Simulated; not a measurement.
# EuAl2Ga2: which magnetic order is lowest, part 2 of 2

Wanted: the moments of EuAl2Ga2 and the energy of each order that was tried.

Plane-wave spin-polarised DFT; first run at PBE with U = 7.8 eV on Eu f; each input names its own settings.

So far. Step 2 (Run 1 (ferro +)): The run ends ferromagnetic, with moments up to 6.95 μB.

In doubt: couplings from runs with rigid moments are approximate, which bears on exchange couplings and what follows from them.

**3. Order 2, typed as antiferro q=(0,0,1/2) +−**

Level of this step: PBE with U = 7.8 eV on Eu f; plane-wave spin-polarised DFT, collinear, default PAW files, self-consistent single point.

Wavevectors q are in fractions of the reciprocal vectors of the first cell as typed.

Now an order with opposed moments, at the same cutoff and smearing.

The cell is doubled to 10 atoms to hold this order.

Contents of input.yaml:

```yaml
crystal:
  lattice:
    - [-2.1361520742, 2.1361520742, 5.4806055178]
    - [2.1361520742, -2.1361520742, 5.4806055178]
    - [4.2723041484, 4.2723041484, -10.9612110356]
  atoms:
    - { symbol: Eu, position: [0.0, 0.0, 0.0], spin: 7.0 }
    - { symbol: Eu, position: [0.0, 0.0, 0.5], spin: -7.0 }
    - { symbol: Al, position: [0.75, 0.25, 0.25] }
    - { symbol: Al, position: [0.75, 0.25, 0.75] }
    - { symbol: Al, position: [0.25, 0.75, 0.25] }
    - { symbol: Al, position: [0.25, 0.75, 0.75] }
    - { symbol: Ga, position: [0.61412168, 0.61412168, 0.0] }
    - { symbol: Ga, position: [0.61412168, 0.61412168, 0.5] }
    - { symbol: Ga, position: [0.38587832, 0.38587832, 0.0] }
    - { symbol: Ga, position: [0.38587832, 0.38587832, 0.5] }
magnetization:
  spin_polarized: true
kpoints:
  mp_grid: { grid: [12, 12, 6] }
hamiltonian:
  xc: pbe
  hubbard:
    sites: [{ species: Eu, l: f, u_eff: 7.8 }]
    projectors: ortho-atomic
scf:
  occupations: { method: fermi_dirac, width: 0.15 }
  lower_state_search: "off"
checkpoint:
  write: ground.run
  compress: false
  write_wavefunctions: false
  write_every: 100000
```

Command:

```
$ dft run input.yaml --threads 4 --pin off --max-ram 8192MiB --backend cpu --events-out ev --progress --plain --runs-dir out
```

Numbers of over 12 decimals in the logs are rounded to 6 here.

The log of the run:

```text
[...]
Crystal: 10 atoms, lattice volume = 200.070 Å³
Basis set: ecut = 420 eV, 3937 PW (Γ)
Bands: 68, of which v1, the nominal top of the filled ones, is band 49 counted from 1 (48 counted from 0)
Symmetry: 8 space group operations
[...]
k-points: 154 of 864
[...]
Starting moments: Σ|m| = 14 μB on 2 of 10 sites
Starting magnetic order: antiferromagnet; a translation exchanges its spin sublattices: spin-degenerate at every k-point
[...]
SCF iter   1: F=—  HF=-34815.015424 eV  |F-HF|=—  |Δ(HF+E_count)|=         —  Δρ=1.82e-1 (↑1.82e-1 ↓1.82e-1)  dr2=6.22e0  dr2_m=5.91e1  M=0.000 μB ∫|m|=15.055 μB  β_m=1.00  ethr=3.10e-3  ⟨swp⟩=6.6  Hψ=49408  notcnv=0  defer=30
[...]
SCF iter  17: F=-34818.445291 eV  HF=-34818.445291 eV  |F-HF|=6.89e-9  |Δ(HF+E_count)|=   1.22e-7  Δρ=3.65e-6 (↑3.65e-6 ↓3.65e-6)  dr2=1.13e-8  dr2_m=2.25e-8  M=0.000 μB ∫|m|=14.405 μB  ethr=9.78e-11  ⟨swp⟩=3.2  Hψ=20843  notcnv=0
SCF 1, on 68 bands, converged in 17 iterations: F = -34818.445291 eV; the run's SCF on all bands comes behind
[...]
SCF converged after 17 iterations
Magnetization: 0.0000 μB (49.0000 up, 49.0000 down)
Absolute magnetization: 14.4087 μB (∫|ρ↑−ρ↓|, with the PAW one-centre terms)
[...]
Per-site moments (μB) at R_I (Å): [(6.946558, 1.348760), (-6.946558, 1.348760), (-1.233938665463795e-18, 1.074199), (-1.778271035736745e-16, 1.074199), (-1.546031303410159e-16, 1.074199), (-1.9147165147096253e-16, 1.074199), (1.6810676414700676e-5, 1.032002), (-1.6810676414774835e-5, 1.032002), (1.6810676415004808e-5, 1.032002), (-1.681067641518004e-5, 1.032002)]
Free energy (F): -34818.445291 eV
[...]
Internal energy: -34818.207763 eV  (E = F + TS)
E sigma→0 (E₀):  -34818.326527 eV
Entropy (-TS):   -0.237528 eV (-23.753 meV/atom)
Fermi energy:    10.292251 eV
[...]
--- Band table (eV; the first three rows and the last of 308) ---
  k-point 0 ↑: bands = [... 45 lower, 7.9371, 8.0698, 9.7004, 10.1072, 10.6916, 10.7728, 10.7819, 10.9779, ... 15 higher]
  k-point 1 ↑: bands = [... 45 lower, 7.9851, 7.9875, 9.5471, 10.0365, 10.4752, 11.0523, 11.2906, 11.4066, ... 15 higher]
  k-point 2 ↑: bands = [... 45 lower, 7.8698, 8.1465, 8.9232, 8.9397, 11.0941, 11.9166, 11.9319, 12.1534, ... 15 higher]
  k-point 153 ↓: bands = [... 45 lower, 8.8826, 8.9204, 9.1079, 9.2017, 10.5302, 10.7799, 11.2651, 11.7145, ... 15 higher]
Bands: 70, of which v1, the nominal top of the filled ones, is band 49 counted from 1 (48 counted from 0)
[...]
SCF iter   3: F=-34818.445291 eV  HF=-34818.445291 eV  |F-HF|=2.91e-10  |Δ(HF+E_count)|=   9.60e-9  Δρ=8.83e-7 (↑8.83e-7 ↓8.83e-7)  dr2=1.04e-9  dr2_m=1.33e-9  M=0.000 μB ∫|m|=14.405 μB  ethr=3.70e-12  ⟨swp⟩=2.1  Hψ=32403  notcnv=0
SCF 2 converged in 3 iterations: F = -34818.445291 eV  dr2 = 1.04e-9
SCF converged after 20 iterations (17 of them on 68 bands)
Magnetization: 0.0000 μB (49.0000 up, 49.0000 down)
Absolute magnetization: 14.4088 μB (∫|ρ↑−ρ↓|, with the PAW one-centre terms)
[...]
Per-site moments (μB) at R_I (Å): [(6.946566, 1.348760), (-6.946566, 1.348760), (-1.7778897313237522e-16, 1.074199), (-7.122453610507538e-17, 1.074199), (-1.485371503664649e-16, 1.074199), (-1.238534937964428e-16, 1.074199), (1.685121762885192e-5, 1.032002), (-1.6851217628813843e-5, 1.032002), (1.6851217629444232e-5, 1.032002), (-1.685121762918584e-5, 1.032002)]
Free energy (F): -34818.445291 eV
[...]
Internal energy: -34818.207763 eV  (E = F + TS)
E sigma→0 (E₀):  -34818.326527 eV
Entropy (-TS):   -0.237528 eV (-23.753 meV/atom)
Fermi energy:    10.292251 eV
[...]
--- Band table (eV; the first three rows and the last of 308) ---
  k-point 0 ↑: bands = [... 45 lower, 7.9371, 8.0698, 9.7004, 10.1072, 10.6916, 10.7728, 10.7819, 10.9779, ... 17 higher]
  k-point 1 ↑: bands = [... 45 lower, 7.9851, 7.9875, 9.5471, 10.0365, 10.4752, 11.0523, 11.2906, 11.4066, ... 17 higher]
  k-point 2 ↑: bands = [... 45 lower, 7.8698, 8.1465, 8.9232, 8.9397, 11.0941, 11.9166, 11.9319, 12.1534, ... 17 higher]
  k-point 153 ↓: bands = [... 45 lower, 8.8826, 8.9204, 9.1078, 9.2017, 10.5302, 10.7799, 11.2651, 11.7145, ... 17 higher]
Occupation matrices written to <dir>
```

It took 1.7 min on 4 threads of Arm Neoverse V2, shared host; peak memory 3.3 GiB; 6.6 min of CPU time.

Site moment by atom:

| atom | site moment (μB) |
| --- | --- |
| Eu1 | 6.95 |
| Eu2 | -6.95 |
| Al3 | 0.00 |
| Al4 | 0.00 |
| Al5 | 0.00 |
| Al6 | 0.00 |
| Ga7 | 0.00 |
| Ga8 | 0.00 |
| Ga9 | 0.00 |
| Ga10 | 0.00 |

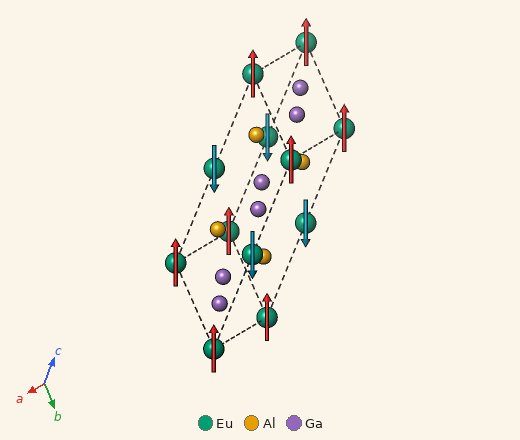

Site moment as arrows, the longest 6.95 μB. Up and down stand for the sign. Arrows give size and sign along the axis of quantisation, drawn up and down the page. The two directions have two colours. Some periodic images of atoms are drawn too.

The run ends antiferromagnetic, with moments up to 6.95 μB, 0.514 meV an atom above the first run in free energy.

**4. Start 3: antiferro q=(0,1/2,0) +−**

A self-consistent run from these starting moments shows which magnetic state they lead to.

The cell is doubled to 10 atoms to hold this order.

This run holds the same structure in another cell (b 6.258 → 12.516 Å, c 12.516 → 6.258 Å).

input.yaml, the sections that differ from step 3:

```yaml
crystal:
  lattice:
    - [-2.1361520742, 2.1361520742, 5.4806055178]
    - [4.2723041484, -4.2723041484, 10.9612110356]
    - [2.1361520742, 2.1361520742, -5.4806055178]
  atoms:
    - { symbol: Eu, position: [0.0, 0.0, 0.0], spin: 7.0 }
    - { symbol: Eu, position: [0.0, 0.5, 0.0], spin: -7.0 }
    - { symbol: Al, position: [0.75, 0.125, 0.5] }
    - { symbol: Al, position: [0.75, 0.625, 0.5] }
    - { symbol: Al, position: [0.25, 0.375, 0.5] }
    - { symbol: Al, position: [0.25, 0.875, 0.5] }
    - { symbol: Ga, position: [0.61412168, 0.30706084, 0.0] }
    - { symbol: Ga, position: [0.61412168, 0.80706084, 0.0] }
    - { symbol: Ga, position: [0.38587832, 0.19293916, 0.0] }
    - { symbol: Ga, position: [0.38587832, 0.69293916, 0.0] }
kpoints:
  mp_grid: { grid: [12, 6, 12] }
# magnetization, hamiltonian, scf, checkpoint: as in step 3
```

The log of the run:

```text
[...]
Crystal: 10 atoms, lattice volume = 200.070 Å³
Basis set: ecut = 420 eV, 3925 PW (Γ), FFT grids on a1+a3, a2+2a3, a3
Bands: 68, of which v1, the nominal top of the filled ones, is band 49 counted from 1 (48 counted from 0)
Symmetry: 4 space group operations
[...]
k-points: 242 of 864
[...]
Starting moments: Σ|m| = 14 μB on 2 of 10 sites
[...]
k-point 1 ↑: bands = [... 45 lower, 9.2656, 9.4781, 9.5566, 10.0417, 10.4760, 10.5810, 11.2479, 11.5185, ... 17 higher]
  k-point 2 ↑: bands = [... 45 lower, 8.8730, 8.9235, 8.9614, 9.1848, 11.0656, 11.9265, 12.0288, 12.0491, ... 17 higher]
  k-point 241 ↓: bands = [... 45 lower, 9.5606, 9.7269, 9.7599, 9.9952, 10.9369, 11.1733, 11.4456, 11.7378, ... 17 higher]
Occupation matrices written to <dir>
[key lines of the parts left out:]
SCF converged after 20 iterations (17 of them on 68 bands)
Magnetization: 0.0000 μB (49.0000 up, 49.0000 down)
Free energy (F): -34818.445906 eV
Fermi energy:    10.293851 eV
```

Elapsed: 2.6 min, on 4 threads; peak memory 4.7 GiB; 10 min of CPU time.

Site moment by atom:

| atom | site moment (μB) |
| --- | --- |
| Eu1 | 6.95 |
| Eu2 | -6.95 |
| Al3 | 0.00 |
| Al4 | 0.00 |
| Al5 | 0.00 |
| Al6 | 0.00 |
| Ga7 | 0.00 |
| Ga8 | 0.00 |
| Ga9 | 0.00 |
| Ga10 | 0.00 |

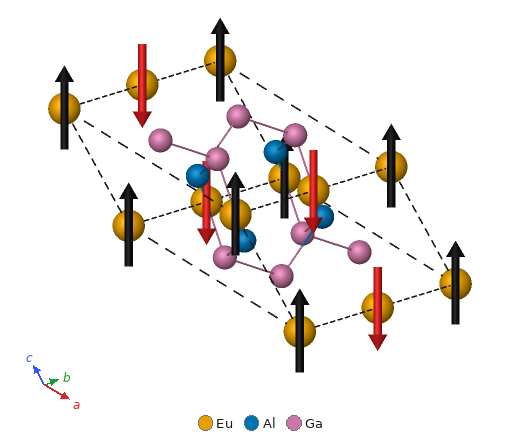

Site moment as arrows, the longest 6.95 μB. Up and down stand for the sign. Arrows give size and sign along the axis of quantisation, drawn up and down the page. The two directions have two colours. Some periodic images of atoms are drawn too.

The run ends antiferromagnetic, with moments up to 6.95 μB, 0.453 meV an atom above the first run in free energy.

**5. Run 4 (antiferro q=(1/2,1/2,1/2) +−)**

The density is converged from the given moments; the state reached depends on that start.

The cell is doubled to 10 atoms to hold this order.

This run holds the same structure in another cell (a 6.258 → 12.516 Å, b 12.516 → 10.961 Å, c 6.258 → 4.272 Å, α 140.1 → 90.0°, β 140.1 → 70.0°, γ 57.7 → 28.9°).

input.yaml, the sections that differ from step 4:

```yaml
crystal:
  lattice:
    - [-4.2723041484, 4.2723041484, 10.9612110356]
    - [0.0, 0.0, 10.9612110356]
    - [0.0, 4.2723041484, 0.0]
  atoms:
    - { symbol: Eu, position: [0.0, 0.0, 0.0], spin: 7.0 }
    - { symbol: Eu, position: [0.5, 0.0, 0.0], spin: -7.0 }
    - { symbol: Al, position: [0.0, 0.25, 0.5] }
    - { symbol: Al, position: [0.5, 0.25, 0.5] }
    - { symbol: Al, position: [0.5, 0.75, 0.5] }
    - { symbol: Al, position: [0.0, 0.75, 0.5] }
    - { symbol: Ga, position: [0.0, 0.61412168, 0.0] }
    - { symbol: Ga, position: [0.5, 0.61412168, 0.0] }
    - { symbol: Ga, position: [0.0, 0.38587832, 0.0] }
    - { symbol: Ga, position: [0.5, 0.38587832, 0.0] }
kpoints:
  mp_grid: { grid: [6, 12, 12] }
# magnetization, hamiltonian, scf, checkpoint: as in step 4
```

The log of the run:

```text
[...]
Crystal: 10 atoms, lattice volume = 200.070 Å³
Basis set: ecut = 420 eV, 3901 PW (Γ)
Bands: 68, of which v1, the nominal top of the filled ones, is band 49 counted from 1 (48 counted from 0)
Symmetry: 16 space group operations
[...]
k-points: 100 of 864
[...]
Starting moments: Σ|m| = 14 μB on 2 of 10 sites
[...]
k-point 1 ↑: bands = [... 45 lower, 9.4901, 9.7209, 10.0437, 10.4175, 10.4358, 10.5761, 10.6193, 11.2493, ... 17 higher]
  k-point 2 ↑: bands = [... 45 lower, 8.9430, 9.4616, 9.7718, 9.9309, 10.9652, 11.1717, 11.4375, 11.9359, ... 17 higher]
  k-point 99 ↓: bands = [... 45 lower, 7.9808, 7.9808, 7.9972, 7.9972, 9.5200, 9.8652, 13.0756, 13.0756, ... 17 higher]
Occupation matrices written to <dir>
[key lines of the parts left out:]
SCF converged after 18 iterations (15 of them on 68 bands)
Magnetization: 0.0000 μB (49.0000 up, 49.0000 down)
Free energy (F): -34818.451825 eV
Fermi energy:    10.288675 eV
```

It took 69 s on 4 threads; peak memory 2.4 GiB; 4.5 min of CPU time.

The run ends antiferromagnetic, with moments up to 6.95 μB, 0.139 meV an atom below the first run in free energy.

**6. The states side by side**

Lowest of the starts tried; no proof of the ground state. Ranking, by row:

| typed order | final state | order kept | energy over the lowest (meV an atom) | energy (meV a magnetic atom) | largest moment (μB) | net moment (μB a cell) | atoms |
| --- | --- | --- | --- | --- | --- | --- | --- |
| antiferro q=(1/2,1/2,1/2) +- | antiferromagnetic | yes | 0 | 0 | 6.952 | 0 | 10 |
| ferro + | ferromagnetic | yes | 0.139 | 0.696 | 6.95 | 7.096 | 5 |
| antiferro q=(0,1/2,0) +- | antiferromagnetic | yes | 0.592 | 2.959 | 6.947 | 0 | 10 |
| antiferro q=(0,0,1/2) +- | antiferromagnetic | yes | 0.653 | 3.267 | 6.947 | 0 | 10 |

**7. Do the couplings give these energies?**

Couplings from a run on the lowest state (rigid moments), the nearest shells, then any above a tenth of the largest J:

| pair | distance (Å) | mean J (meV) | range within the shell (meV) |
| --- | --- | --- | --- |
| Eu–Eu | 4.27 | 0.379 | 0 |
| Eu–Eu | 6.04 | 0.0938 | 0 |
| Eu–Eu | 6.26 | 0.0102 | 0 |
| Eu–Eu | 8.54 | -0.00649 | 0 |
| Eu–Eu | 8.70 | 5.4e-4 | 0 |
| Eu–Eu | 9.55 | -0.00112 | 0 |
| Eu–Eu | 10.59 | -0.0867 | 0 |

With E = −Σ J e·e over ordered pairs, summed pair by pair out to 10.96 Å, the orders cost (meV a magnetic atom):

| typed order | self-consistent | from the couplings |
| --- | --- | --- |
| antiferro q=(1/2,1/2,1/2) +- | 0.0 | 0.0 |
| ferro + | 0.7 | 1.2 |
| antiferro q=(0,1/2,0) +- | 3.0 | 2.8 |
| antiferro q=(0,0,1/2) +- | 3.3 | 3.6 |

**8. Results**

* lowest state found: antiferromagnetic (typed antiferro q=(1/2,1/2,1/2) +−)
* largest site moment in that state: 6.95 μB
* net moment a cell in that state: 0 μB
* next state: ferromagnetic, 0.696 meV a magnetic atom higher

Of the runs that finished, the antiferromagnetic state from the start «antiferro q=(1/2,1/2,1/2) +−» lies lowest, with moments up to 6.95 μB, 0.70 meV a magnetic atom below the next, a ferromagnetic state. The two lowest states lie so close that the mesh, the functional or spin–orbit coupling could swap them. The moments on Eu change by no more than 1 % between the orders, so they keep their size. The couplings rank the orders as the self-consistent runs do; the largest miss is 0.511 meV, on an order at 0.696 meV. These are free energies at a smearing of 0.15 eV; extrapolated to zero width the step to the next state is 0.0633 meV a magnetic atom.

Caveats: Only free energies at a smearing of 0.15 eV are compared; with states at the Fermi level the differences shift at zero width. Only 4 distinct end states were reached, which is no proof of the ground state: further patterns and wavevectors are not in the ranking. The cell is a computed entry of a database, at its computed volume; whether it is the phase that this substance takes at low temperature was not checked, so the results belong to this structure alone. The program's own search for lower states was off in the run that this rests on. The 4f shell is half filled, so it carries no orbital moment to first order.

[Logs and program files are shortened in this print: banners, set-up blocks, solver, clock and traceback lines can be left out without a mark of their own.]

[Logs are printed without paths, hosts, clocks, repeated set-up lines and the standing remarks that a program may print on its own settings, such as how far it seeks lower states.]

[Hosts, paths, dates, database ids (printed as entryN), source tags and the programs' standing remarks are cut or masked in the printed files.]

[Where a cell is said to come from a database of computed structures, the database is the Materials Project.]
